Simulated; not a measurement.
# Single-point calculation of V₄O₉

System: V₄O₉ (slab, 13 atoms in the cell).
Method: DFT, PBE, dispersion d3bj, plane waves, PAW, no spin polarisation.

The structure derives from an entry of the Crystallography Open Database. Figures and captions count atoms from 1; the log counts them from 0 in places.

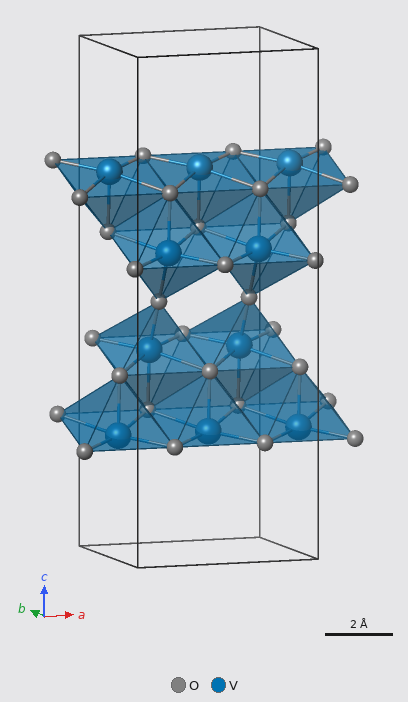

*The input geometry (polyhedral view of the 2 × 1 repeat of the cell, with the vacuum cut short, seen slightly off an axis; polyhedra are completed across the faces of the cell).*

**The input**
```yaml
crystal:
  lattice:
    - [2.8791497293, 0.0, 0.0]
    - [0.0, 5.2072030437, 0.0]
    - [0.0, 0.0, 23.4817882727]
  atoms:
    - { symbol: O, position: [0.5, 0.1390472298, 0.3193964579] }
    - { symbol: V, position: [0.0, 0.3358166706, 0.3316899742] }
    - { symbol: O, position: [0.5, 0.5992016332, 0.3548317797] }
    - { symbol: O, position: [0.0, 0.3112076356, 0.4098323268] }
    - { symbol: V, position: [0.5, 0.5745925982, 0.4329741323] }
    - { symbol: O, position: [0.0, 0.771362039, 0.4452676486] }
    - { symbol: O, position: [0.5, 0.4104092687, 0.5] }
    - { symbol: O, position: [0.0, 0.0494564985, 0.5547323514] }
    - { symbol: V, position: [0.5, 0.2462259393, 0.5670258677] }
    - { symbol: O, position: [0.0, 0.5096109019, 0.5901676732] }
    - { symbol: O, position: [0.5, 0.2216169043, 0.6451682203] }
    - { symbol: V, position: [0.0, 0.4850018669, 0.6683100258] }
    - { symbol: O, position: [0.5, 0.6817713077, 0.6806035421] }
basis:
  ecutwfc: 420
  ecutrho_ratio: 4
kpoints:
  mp_grid: { grid: [9, 5, 1] }
hamiltonian:
  xc: pbe
  dispersion: d3bj
scf:
  occupations: { method: tetrahedron_uncorrected }
output:
  forces: true
  eigenvalues: true
  stress: true
efield:
  axis: 3
  dipole_correction: true
  ramp_width: 0.04
```

Run on 1 thread of an x86-64 CPU, shared host.

Launched with:
```bash
dft run input.yaml --threads 1 --pin off --max-ram 3072MiB --backend cpu --events-out ev --progress --plain --runs-dir out
```

**The program's output**
```
band count auto-derived: 67 (N_el = 106.0; filled up to band 53; 66 by the electrons, moments and atoms)
Engine: dft, x86_64-unknown-linux-gnu
Pseudopotentials: kind: paw
Pseudopotential: O, paw, valence charge 6, recommended cutoff 420 eV (normal), O.paw
Pseudopotential: V, paw, valence charge 13, recommended cutoff 420 eV (normal), V.paw
Functional definition: PBE
  parameter kappa = 0.804
  parameter beta = 0.06672455060314922
  exchange = pbe_x(kappa = kappa, mu = beta*pi^2/3)
  correlation = pbe_c(beta = beta)
Crystal: 13 atoms, lattice volume = 352.046 Å³
Basis set: ecut = 420 eV, 6843 PW (Γ), exchange–correlation on 40×72×320 points (8 copies of the dense FFT grid, shifted against one another)
Bands: 67, of which v1, the nominal top of the filled ones, is band 53 counted from 1 (52 counted from 0)
Symmetry: 2 space group operations
k-points: 15 of 45 (time reversal used)
Non-local potential: O, projectors of the file, l = 0: 2, l = 1: 2, l = 2: 1
Non-local potential: V, projectors of the file, l = 0: 3, l = 1: 2, l = 2: 3, l = 3: 1
PAW form: soft (Blöchl's): semilocal exchange-correlation on the pseudo side does not see the compensation charge
PAW one-centre angular grid: O, 110 points (default); XC on 64 Gauss nodes
PAW one-centre angular grid: V, 590 points (default); XC on 64 Gauss nodes
Initial density: superposition of atomic densities (neutral atoms: chi_scale 0, normalization atom), corrected by the library's trained network
Initial wavefunctions: pseudopotential atomic-orbital guess
Functional: x = pbe(κ = 0.804, μ = 0.2195149727645171), c = pbe(β = 0.06672455060314922)
SCF iter   1: F=—  HF=-16762.201350 eV  |F-HF|=—  |Δ(HF+E_count)|=         —  Δρ=1.81e-2  dr2=1.90e0  ethr=1.77e-3  p=-0.000 e·Å  D=-4.90e-12 V/Å  ΔV_dip=0.00 eV  dr2_dipole=8.38e-7  V_vac-E_F(+/−)=3.69/3.69 eV  ⟨swp⟩=5.3  Hψ=3601  notcnv=0  defer=57
efield: sawtooth ramp at fractional position 0.9800 (placed from the atoms, in the widest stretch of the axis that holds none; the zero of the levels goes with the place), width 0.0400; the density the first Hamiltonian is built on has a dipole p = -0.000 e·Å; the dipole correction subtracts the counter field D = -4.90e-12 V/Å, which shifts the + side's vacuum level by +0.00 eV against the − side's; the planar-averaged density in the ramp window peaks in size at 1.4e-5 e/Å³
preconditioner: auto → none  [metal: no gap  n_scr=52 (ndim 8)  ℏωp=17.0 eV  f_vac=0.564  sad-step TF]
SCF iter   2: F=—  HF=-16762.465239 eV  |F-HF|=—  |Δ(HF+E_count)|=   2.64e-1  Δρ=4.71e-2  dr2=1.55e1  ethr=1.77e-3  p=0.000 e·Å  D=7.01e-9 V/Å  ΔV_dip=-0.00 eV  dr2_dipole=1.48e-5  V_vac-E_F(+/−)=3.39/3.39 eV  ⟨swp⟩=2.0  Hψ=1303  notcnv=0  defer=82  κ⁻¹=1.0e0(r=1)
preconditioner: auto → Resta (q_TF=auto, 2.234 Å⁻¹)  ε∞=4.5  [insulator: Δε(μ)=0.048 eV  Ē_g=9.040 eV  n_scr=52 (ndim 8)  ℏωp=17.0 eV  f_vac=0.564  ε∞_Penn≈4.5  vacuum switching on, ρ_ref=5.9e-3 e/Å³]
SCF iter   3: F=—  HF=-16762.156919 eV  |F-HF|=—  |Δ(HF+E_count)|=   3.08e-1  Δρ=1.60e-2  dr2=1.37e0  ethr=1.77e-3  p=-0.000 e·Å  D=-2.68e-5 V/Å  ΔV_dip=0.00 eV  dr2_dipole=1.65e-4  V_vac-E_F(+/−)=3.48/3.48 eV  ⟨swp⟩=2.8  Hψ=1801  notcnv=0  defer=77  κ⁻¹=7.2e-3(r=2)
SCF iter   4: F=—  HF=-16762.098471 eV  |F-HF|=—  |Δ(HF+E_count)|=   5.84e-2  Δρ=9.82e-3  dr2=8.20e-1  ethr=1.29e-3  p=0.001 e·Å  D=6.33e-4 V/Å  ΔV_dip=-0.01 eV  dr2_dipole=7.85e-2  V_vac-E_F(+/−)=3.47/3.48 eV  ⟨swp⟩=2.0  Hψ=1253  notcnv=0  defer=79  κ⁻¹=2.7e-3(r=3)
SCF iter   5: F=—  HF=-16762.131422 eV  |F-HF|=—  |Δ(HF+E_count)|=   3.30e-2  Δρ=2.33e-2  dr2=9.99e0  ethr=7.74e-4  p=-0.009 e·Å  D=-4.41e-3 V/Å  ΔV_dip=0.10 eV  dr2_dipole=4.23e0  V_vac-E_F(+/−)=3.51/3.41 eV  ⟨swp⟩=1.0  Hψ=941  notcnv=0  defer=79  κ⁻¹=5.0e-4(r=4)
SCF iter   6: F=—  HF=-16762.074810 eV  |F-HF|=—  |Δ(HF+E_count)|=   5.66e-2  Δρ=4.90e-3  dr2=1.89e-1  ethr=7.74e-4  p=0.000 e·Å  D=8.40e-5 V/Å  ΔV_dip=-0.00 eV  dr2_dipole=3.01e-3  V_vac-E_F(+/−)=3.39/3.39 eV  ⟨swp⟩=1.1  Hψ=941  notcnv=0  defer=79  κ⁻¹=1.2e-4(r=5)
SCF iter   7: F=—  HF=-16762.068356 eV  |F-HF|=—  |Δ(HF+E_count)|=   6.45e-3  Δρ=1.30e-3  dr2=1.11e-2  ethr=1.78e-4  p=-0.000 e·Å  D=-3.23e-5 V/Å  ΔV_dip=0.00 eV  dr2_dipole=7.34e-5  V_vac-E_F(+/−)=3.36/3.36 eV  ⟨swp⟩=1.2  Hψ=1105  notcnv=0  defer=79  κ⁻¹=3.0e-5(r=6)
SCF iter   8: F=—  HF=-16762.067895 eV  |F-HF|=—  |Δ(HF+E_count)|=   4.61e-4  Δρ=5.26e-4  dr2=2.61e-3  ethr=1.05e-5  p=0.000 e·Å  D=3.11e-6 V/Å  ΔV_dip=-0.00 eV  dr2_dipole=9.55e-7  V_vac-E_F(+/−)=3.35/3.35 eV  ⟨swp⟩=2.0  Hψ=1041  notcnv=0  defer=84  κ⁻¹=2.2e-5(r=7)
SCF iter   9: F=—  HF=-16762.067837 eV  |F-HF|=—  |Δ(HF+E_count)|=   5.82e-5  Δρ=1.92e-4  dr2=1.15e-4  ethr=2.46e-6  p=0.000 e·Å  D=3.95e-6 V/Å  ΔV_dip=-0.00 eV  dr2_dipole=8.26e-7  V_vac-E_F(+/−)=3.35/3.35 eV  ⟨swp⟩=2.0  Hψ=1070  notcnv=0  defer=84  κ⁻¹=1.7e-6(r=8)
SCF iter  10: F=—  HF=-16762.067856 eV  |F-HF|=—  |Δ(HF+E_count)|=   1.96e-5  Δρ=1.24e-4  dr2=7.14e-5  ethr=1.09e-7  p=0.000 e·Å  D=1.56e-6 V/Å  ΔV_dip=-0.00 eV  dr2_dipole=9.86e-7  V_vac-E_F(+/−)=3.34/3.34 eV  ⟨swp⟩=2.1  Hψ=1428  notcnv=0  defer=84  κ⁻¹=1.0e-6(r=8)
SCF iter  11: F=—  HF=-16762.067799 eV  |F-HF|=—  |Δ(HF+E_count)|=   5.70e-5  Δρ=1.06e-4  dr2=7.52e-5  ethr=6.74e-8  p=-0.000 e·Å  D=-4.02e-6 V/Å  ΔV_dip=0.00 eV  dr2_dipole=1.43e-5  V_vac-E_F(+/−)=3.34/3.34 eV  ⟨swp⟩=2.0  Hψ=1446  notcnv=0  defer=84  κ⁻¹=5.7e-7(r=8)
SCF iter  12: F=—  HF=-16762.067800 eV  |F-HF|=—  |Δ(HF+E_count)|=   5.53e-7  Δρ=1.04e-4  dr2=7.23e-5  ethr=6.74e-8  p=0.000 e·Å  D=2.33e-6 V/Å  ΔV_dip=-0.00 eV  dr2_dipole=3.54e-6  V_vac-E_F(+/−)=3.34/3.34 eV  ⟨swp⟩=2.0  Hψ=1324  notcnv=0  defer=84  κ⁻¹=2.5e-7(r=8)
SCF iter  13: F=—  HF=-16762.067799 eV  |F-HF|=—  |Δ(HF+E_count)|=   6.00e-7  Δρ=2.38e-5  dr2=3.57e-6  ethr=6.74e-8  p=-0.000 e·Å  D=-2.81e-8 V/Å  ΔV_dip=0.00 eV  dr2_dipole=1.92e-8  V_vac-E_F(+/−)=3.34/3.34 eV  ⟨swp⟩=2.0  Hψ=1036  notcnv=0  defer=84  κ⁻¹=5.6e-8(r=8)
SCF iter  14: F=—  HF=-16762.067799 eV  |F-HF|=—  |Δ(HF+E_count)|=   9.01e-8  Δρ=8.03e-6  dr2=3.70e-7  ethr=3.37e-9  p=-0.000 e·Å  D=-6.05e-7 V/Å  ΔV_dip=0.00 eV  dr2_dipole=4.03e-8  V_vac-E_F(+/−)=3.34/3.34 eV  ⟨swp⟩=2.0  Hψ=1041  notcnv=0  defer=84  κ⁻¹=4.2e-6(r=8)
SCF iter  15: F=—  HF=-16762.067800 eV  |F-HF|=—  |Δ(HF+E_count)|=   6.86e-8  Δρ=1.68e-5  dr2=5.57e-6  ethr=3.49e-10  p=0.000 e·Å  D=2.99e-6 V/Å  ΔV_dip=-0.00 eV  dr2_dipole=2.47e-6  V_vac-E_F(+/−)=3.34/3.34 eV  ⟨swp⟩=2.0  Hψ=1164  notcnv=0  defer=84  κ⁻¹=2.2e-5(r=8)
SCF iter  16: F=—  HF=-16762.067800 eV  |F-HF|=—  |Δ(HF+E_count)|=  1.86e-10  Δρ=5.43e-6  dr2=3.83e-7  ethr=3.49e-10  p=-0.000 e·Å  D=-9.19e-7 V/Å  ΔV_dip=0.00 eV  dr2_dipole=1.50e-7  V_vac-E_F(+/−)=3.34/3.34 eV  ⟨swp⟩=2.0  Hψ=1044  notcnv=0  defer=84  κ⁻¹=1.1e-5(r=8)
iter 17 met the thresholds in force, and the SCF goes on: an eigenvalue changes by 12.04 meV, over its tolerance of 10.00 meV (output.eigenvalues, Limitations)
SCF iter  17: F=-16762.067800 eV  HF=-16762.067800 eV  |F-HF|=4.83e-8  |Δ(HF+E_count)|=   2.96e-8  Δρ=2.92e-6  dr2=6.07e-8  ethr=9.43e-11  p=-0.000 e·Å  D=-4.57e-8 V/Å  ΔV_dip=0.00 eV  dr2_dipole=1.52e-12  V_vac-E_F(+/−)=3.34/3.34 eV  ⟨swp⟩=7.3  Hψ=3661  notcnv=0  κ⁻¹=4.1e-5(r=8)
iter 18 met the thresholds in force, and the SCF goes on: an eigenvalue changes by 12.04 meV, over its tolerance of 10.00 meV (output.eigenvalues, Limitations)
SCF iter  18: F=-16762.067800 eV  HF=-16762.067800 eV  |F-HF|=7.51e-9  |Δ(HF+E_count)|=   8.42e-9  Δρ=1.39e-6  dr2=1.04e-8  ethr=5.73e-11  p=-0.000 e·Å  D=-2.01e-8 V/Å  ΔV_dip=0.00 eV  dr2_dipole=4.51e-10  V_vac-E_F(+/−)=3.34/3.34 eV  ⟨swp⟩=2.0  Hψ=2685  notcnv=0  κ⁻¹=1.5e-5(r=8)
SCF iter  19: F=-16762.067800 eV  HF=-16762.067800 eV  |F-HF|=1.81e-9  |Δ(HF+E_count)|=   1.82e-9  Δρ=7.60e-7  dr2=2.75e-9  ethr=9.78e-12  p=-0.000 e·Å  D=-1.26e-8 V/Å  ΔV_dip=0.00 eV  dr2_dipole=3.30e-11  V_vac-E_F(+/−)=3.34/3.34 eV  ⟨swp⟩=1.9  Hψ=2393  notcnv=0
SCF 1 converged in 19 iterations: F = -16762.067800 eV  dr2 = 2.75e-9
  greatest PAW one-centre occupation: 1.000 electrons in one spin orbital (limit 2), on the V atom at site 8 (counted from 0), in its partial waves of l = 0
```

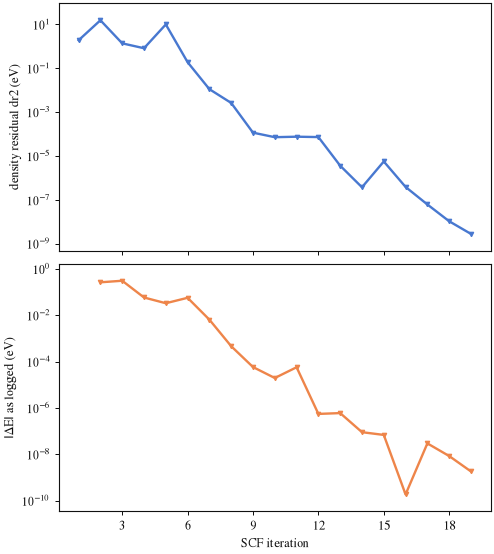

*Convergence of the self-consistent field: density residual dr2 and size of the energy change against the SCF iteration.*

The residual falls unevenly and jumps up by a factor of two or more 3 times on the way down.

```
SCF converged after 19 iterations
Stability not checked: this state was not tested for a lower state beside it, because the mixer in use, unlike msr1, does not test its closes by its own steps (another_mixer; see scf.mixing.algorithm and scf.lower_state_search)
an eigenvalue changed by more than its tolerance at an iteration that met the thresholds in force, so the SCF went on 2 times: the last check found none over its tolerance
Free energy (F): -16762.067800 eV
Harris-Foulkes:  -16762.067800 eV  (|F-HF|=1.81e-9)
Internal energy: -16762.060269 eV  (E = F + TS)
E sigma→0 (E₀):  -16762.067800 eV
Entropy (-TS):   -0.007530 eV (-0.579 meV/atom)
Fermi energy:    1.506971 eV
Dipole field:    D = -0.000006 V/Å  (p = -0.000011 e·Å, saw-weighted, corrected)
Work function:   Φ+ = 3.3394 eV   Φ− = 3.3393 eV
Levels:          The Fermi level and band energies are counted from a zero that moves with the ramp; work functions are not
--- Per-component energies (eV) ---
  E_band       = -1904.295457
  E_kinetic    = 2908.938553
  E_local      = -96155.061487  (includes V_loc(G=0)·N_el)
  E_nonlocal   = 230.496077
  E_hartree    = 46851.235351
  E_xc         = -1181.266102
  E_vxc        = -1502.294115  (∫ρ·V_xc dr)
  E_paw        = -5858.469340  (= ΣΔE_a)
  E_vpaw       = -1088.861167  (= ΣTr[D̂ρ^β])
  E_aug_tail   = 0.022673  (compensation charges beyond the density's cutoff)
  E_efield     = 0.000000  (sawtooth field / dipole correction)
  E_vefield    = 0.000000  (∫n·V_field dr)
  E_ewald      = 36443.868921
  E_disp       = -1.824915  (pairwise vdW)
  E_smearing   = -0.007530  (= −TS)
  E_closure    = 0.000000  (closes the sum)
  Σ components = -16762.067800   (vs F -16762.067800, Δ=0.00e0)
--- Forces (eV/Å), atoms counted from 1 ---
  atom   1  O      0.00000000     0.28298632    -1.20018645
  atom   2  V      0.00000000     0.54870469     3.43059518
  atom   3  O      0.00000000    -0.38954054    -2.31445132
  atom   4  O      0.00000000    -0.55392885    -0.82221812
  atom   5  V      0.00000000     0.11175261     1.15638063
  atom   6  O      0.00000000    -0.07387802    -0.15411674
  atom   7  O      0.00000000     0.00000034    -0.00000031
  atom   8  O      0.00000000     0.07387879     0.15411694
  atom   9  V      0.00000000    -0.11175350    -1.15637970
  atom  10  O      0.00000000     0.55392784     0.82221610
  atom  11  O      0.00000000     0.38954135     2.31444920
  atom  12  V      0.00000000    -0.54870482    -3.43058554
  atom  13  O      0.00000000    -0.28298773     1.20018471
  max |Σ_I F_I| component: 4.58e-6 eV/Å
--- Stress (GPa, compression-positive) ---
       -0.773497       0.000000       0.000000
        0.000000      -0.458844      -0.863705
        0.000000      -0.863704      -0.424551
  P = ⅓ Tr σ = -0.5523 GPa (-5.523 kbar)
--- Band table (eV; the first three rows and the last of 15) ---
  k-point 0: bands = ["-64.6206", "-64.6200", "-64.3859", "-64.3859", "-38.5056", "-38.4975", "-38.4249", "-38.4014", "-38.3908", "-38.3892", "-38.3295", "-38.3295", "-38.2538", "-38.2525", "-38.0141", "-38.0141", "-18.3613", "-18.2651", "-17.6918", "-17.5632", "-16.8977", "-16.8117", "-16.5736", "-16.4460", "-16.4437", "-5.3548", "-5.1938", "-5.0124", "-4.8416", "-4.6230", "-4.6213", "-4.5917", "-4.4530", "-4.3059", "-4.2842", "-4.0390", "-3.3121", "-3.2538", "-2.8955", "-2.8889", "-2.6266", "-2.2091", "-2.1837", "-2.1527", "-1.6759", "-1.4464", "-1.3971", "-0.9296", "-0.6675", "-0.5350", "-0.4915", "-0.3741", "1.6242", "1.7486", "1.7768", "1.8194", "1.8303", "2.0042", "2.2510", "2.3158", "2.4505", "2.8065", "2.8508", "3.4893", "3.5102", "3.6857", "4.3773"]
  k-point 1: bands = ["-64.6206", "-64.6200", "-64.3859", "-64.3859", "-38.5055", "-38.4976", "-38.4250", "-38.4014", "-38.3908", "-38.3892", "-38.3295", "-38.3295", "-38.2538", "-38.2525", "-38.0142", "-38.0142", "-18.3290", "-18.2373", "-17.6745", "-17.5618", "-16.9142", "-16.8427", "-16.5791", "-16.4841", "-16.4668", "-5.3065", "-5.1303", "-4.9297", "-4.7485", "-4.6305", "-4.6275", "-4.5307", "-4.4577", "-4.3160", "-4.2938", "-4.0069", "-3.3136", "-3.2637", "-2.9528", "-2.8698", "-2.5490", "-2.2594", "-2.1650", "-2.1355", "-1.6657", "-1.6141", "-1.4885", "-0.9196", "-0.8572", "-0.6037", "-0.5259", "-0.3668", "1.6249", "1.7513", "1.7791", "1.8156", "1.8321", "2.0121", "2.2543", "2.3014", "2.4359", "2.8513", "2.8518", "3.5132", "3.5278", "3.6799", "4.5370"]
  k-point 2: bands = ["-64.6206", "-64.6200", "-64.3859", "-64.3859", "-38.5054", "-38.4978", "-38.4250", "-38.4015", "-38.3908", "-38.3892", "-38.3295", "-38.3295", "-38.2538", "-38.2526", "-38.0142", "-38.0142", "-18.2711", "-18.1885", "-17.6442", "-17.5709", "-16.9297", "-16.8970", "-16.5899", "-16.5418", "-16.5132", "-5.2497", "-5.0139", "-4.8731", "-4.6420", "-4.6379", "-4.6020", "-4.4644", "-4.3319", "-4.3090", "-4.2278", "-3.8745", "-3.4012", "-3.3139", "-3.0113", "-2.8920", "-2.4667", "-2.3865", "-2.1357", "-2.1076", "-1.8711", "-1.6491", "-1.6420", "-1.1128", "-0.9034", "-0.7033", "-0.5112", "-0.4419", "1.6263", "1.7557", "1.7829", "1.8028", "1.8320", "2.0328", "2.2778", "2.2989", "2.3957", "2.8522", "2.9062", "3.5392", "3.5528", "3.6769", "4.7837"]
  k-point 14: bands = ["-64.5902", "-64.5897", "-64.3546", "-64.3546", "-38.7309", "-38.7287", "-38.6924", "-38.6920", "-38.4366", "-38.4194", "-38.3700", "-38.3567", "-38.2205", "-38.2204", "-37.9737", "-37.9737", "-17.4294", "-17.4210", "-17.0728", "-17.0617", "-16.9726", "-16.9133", "-16.6593", "-16.6495", "-16.3257", "-5.2983", "-5.0663", "-4.9804", "-4.8874", "-4.7749", "-4.4540", "-4.0626", "-3.9579", "-3.8700", "-3.8107", "-3.3014", "-3.2532", "-3.1008", "-2.7411", "-2.6127", "-2.5609", "-2.4580", "-2.3841", "-2.3275", "-2.1394", "-2.1204", "-1.9220", "-1.5968", "-1.4677", "-1.2950", "-0.7782", "-0.6092", "1.4207", "1.4680", "1.6676", "1.8553", "1.8649", "1.8783", "1.9243", "2.4113", "2.5271", "2.5446", "3.0622", "3.2355", "3.5091", "3.5163", "4.2168"]
```

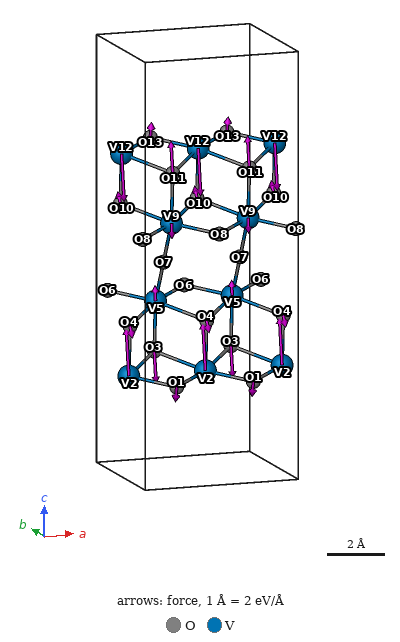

*Forces on the atoms as pink arrows (ball-and-stick view of the 2 × 1 repeat of the cell, with the vacuum cut short, seen slightly off an axis; atoms are numbered from 1 in the order of the input); the smallest are left out.*

The largest act on V2, V12 (3.47 eV/Å); O3, O11 (2.35 eV/Å); O1, O13 (1.23 eV/Å); V5, V9 (1.16 eV/Å). The geometry is not a stationary point of this energy.

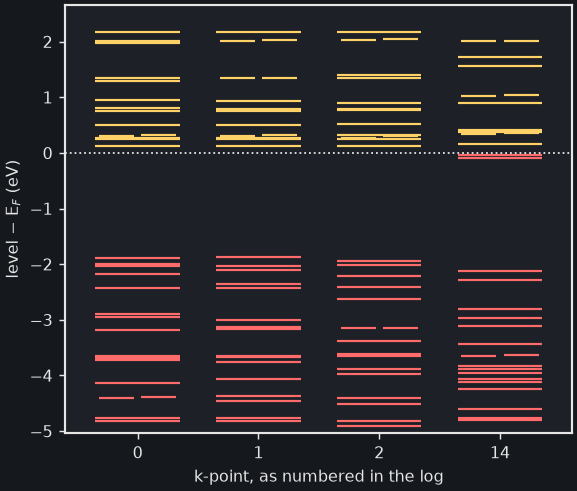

*Kohn–Sham levels near the Fermi level (dotted) at the few k-points that the log prints; levels within 0.02 eV of each other stand side by side.*

The system is metallic on the full mesh.

**Key numbers**

| quantity | value |
| --- | --- |
| outcome | converged |
| electrons treated | 106 |
| free energy | −16762.0678 eV |
| Fermi energy | 1.507 eV |
| gap on the k-point mesh | none (metallic) |
| largest force (length of the vector) | 3.474 eV/Å |
| wall time | 43 s |
| peak memory | 0.74 GiB |

Settings chosen away from the usual ones: basis.ecutrho_ratio set to 4; scf.occupations.width removed; scf.occupations.method set to tetrahedron_uncorrected (from gaussian). The run has no spin polarisation, so a magnetic state may lie lower.
